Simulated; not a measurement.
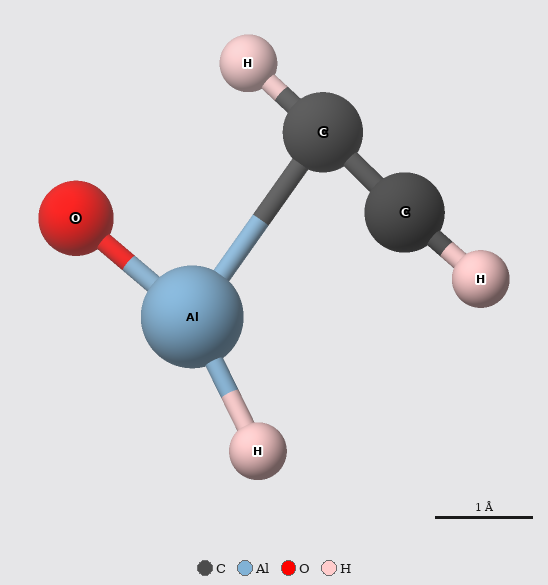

*The structure (ball-and-stick view, seen on its broad side). Sticks mark near contacts.*

**Single-point calculation, with input and output: C$_{2}$H$_{3}$AlO**

The run: single-point calculation of C$_{2}$H$_{3}$AlO. Method and program: RHF-CCSD(T), frozen core/def2-TZVPP.

The geometry comes from this level: PBE0-D4/def2-TZVP.

**Input**
```yaml
crystal:
  periodic: [false, false, false]
  atoms:
    - {symbol: C, position_ang: [-1.170200, -0.942783, -0.135037]}
    - {symbol: C, position_ang: [-1.442645, -0.596890, 0.990399]}
    - {symbol: Al, position_ang: [0.427001, 0.763767, 0.131743]}
    - {symbol: O, position_ang: [0.870149, 0.384334, -1.367257]}
    - {symbol: H, position_ang: [-0.907180, -1.228439, -1.132993]}
    - {symbol: H, position_ang: [0.468477, 1.544975, 1.498982]}
    - {symbol: H, position_ang: [-1.726384, -0.333384, 1.984648]}
basis:
  gaussian: {orbitals: def2-TZVPP}
correlation: {method: ccsd_t}
```

Machine: 2 threads of Arm Neoverse V2, 23 GiB of memory available, shared host.

Command:
```bash
dft run in.yaml --threads 2 --pin off --events-out ev --progress --plain --max-ram 4352MiB
```

**Output**
```
Functional definition: HF
  name "HF"
  cite "Fock, Z. Phys. 61, 126 (1930) doi:10.1007/BF01340294"
  parent pbe
  exchange = exact_x
  correlation = 0
1062 factors; integrals over basis functions are off by at most 1.1e-3 eV
mean field evaluation 1: about -10719.8525 eV, gradient 5.8e1 eV
mean field evaluation 2: about -10720.0750 eV, gradient 5.9e1 eV
mean field evaluation 4: about -10727.3667 eV, gradient 6.7e0 eV
mean field evaluation 8: about -10727.5392 eV, gradient 4.1e-1 eV
mean field evaluation 16: about -10727.5406 eV, gradient 2.5e-6 eV
mean field -10727.54056966 eV, -394.2298445467 hartree, gradient 2.5e-6 eV, S^2 0.000000; 0 other end points of the search recorded, 0 dependent functions left out
8 core orbitals not correlated: weight in the atoms' cores, before any rotation towards them, 1.000 or more for the frozen orbitals, at most 0.000 for the correlated occupied ones
reference -10727.54056966 eV, -394.2298445467 hartree; 10, 10 occupied and 159, 159 virtual orbitals, 1062 factors
second order -17.34840139 eV of doubles, -0.00000000 eV of singles
cycle   1  -16.89679974 eV  change    4.5e-1 eV  update   1.5e-1
cycle   2  -17.43969712 eV  change   -5.4e-1 eV  update   6.8e-2
cycle   3  -17.64850363 eV  change   -2.1e-1 eV  update   3.3e-2
cycle   4  -17.65707293 eV  change   -8.6e-3 eV  update   1.2e-2
cycle   5  -17.65003290 eV  change    7.0e-3 eV  update   4.7e-3
cycle   6  -17.65214928 eV  change   -2.1e-3 eV  update   2.2e-3
cycle   7  -17.65247202 eV  change   -3.2e-4 eV  update   6.6e-4
cycle   8  -17.65197503 eV  change    5.0e-4 eV  update   3.4e-4
cycle   9  -17.65194327 eV  change    3.2e-5 eV  update   1.2e-4
cycle  10  -17.65204572 eV  change   -1.0e-4 eV  update   5.9e-5
cycle  11  -17.65195751 eV  change    8.8e-5 eV  update   3.2e-5
cycle  12  -17.65194315 eV  change    1.4e-5 eV  update   1.6e-5
```

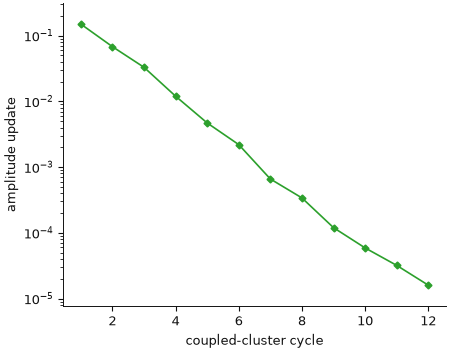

*Convergence of the coupled-cluster equations: amplitude update against the coupled-cluster cycle.*

The residual falls at every step.

```
perturbative correction -0.89093832 eV, -0.0327413794 hartree
Total energy: -10746.08345113 eV, -394.9112828719 hartree
```

**Summary**

- outcome: converged
- total energy: −10746.0835 eV
- mean-field energy: −10727.5406 eV
- CCSD correlation: −17.6519 eV
- (T) correction: −0.8909 eV
- T1 diagnostic: 0.022
- SCF solution under orbital rotations: stable
- wall time: 28 s (CPU time 54 s)
- peak memory: 1.6 GiB
